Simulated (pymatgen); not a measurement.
# Li₂GeF₆: X-ray and neutron lines compared

Li₂GeF₆ (space group P4₂/mnm, No. 136), with a = 4.538 Å and c = 8.723 Å (computed by DFT). The two patterns below are simulations from the same structure, for X-rays of 0.4592 Å and neutrons of 2.41 Å (without magnetic scattering). The axis Q = 4π sin θ/λ doesn’t depend on the wavelength, so lines of the same planes stand at the same place.

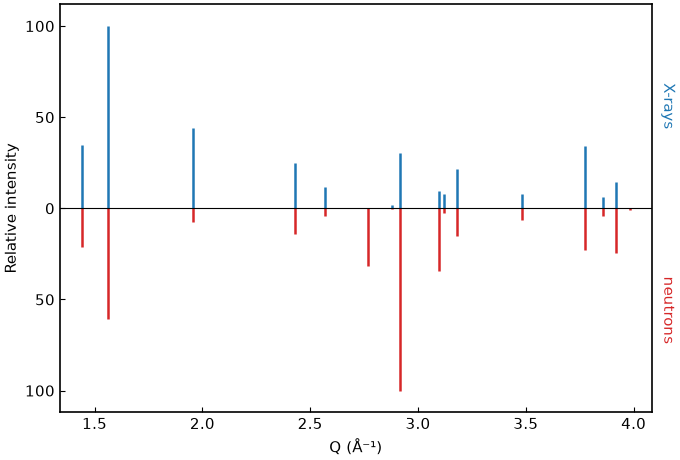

In the range that both cover, (101) (d = 4.026 Å) is the strongest line with X-rays and (113) (d = 2.155 Å) with neutrons. (113) goes from 30 % with X-rays to 100 % with neutrons. (101) goes from 100 % with X-rays to 61 % with neutrons. X-rays scatter from electrons, so Ge with 32 of them outweighs Li with 3, and the atoms' scattering falls off towards high Q. Neutrons scatter from nuclei, without such a fall-off, and with scattering lengths that have nothing to do with the number of electrons: 8.2 fm for Ge, 5.7 fm for F and −1.9 fm for Li. The negative sign of Li means a phase opposite to that of the other nuclei. The X-ray pattern was computed with B factors of 0.7 to 1.5 Å², the neutron pattern with B factors of 1.4 to 1.9 Å². Both patterns are scaled to their strongest line in the range shown; lines under about 0.5 % are missing. Whether Li₂GeF₆ takes this structure at room conditions isn't tested here.

Wall times of the underlying runs (pymatgen, Li2GeF6), all on 1 thread of Arm Neoverse V1, shared host:

| run | wall time |
| --- | --- |
| X-ray powder pattern | 1.7 s |
| neutron powder pattern | 1.6 s |
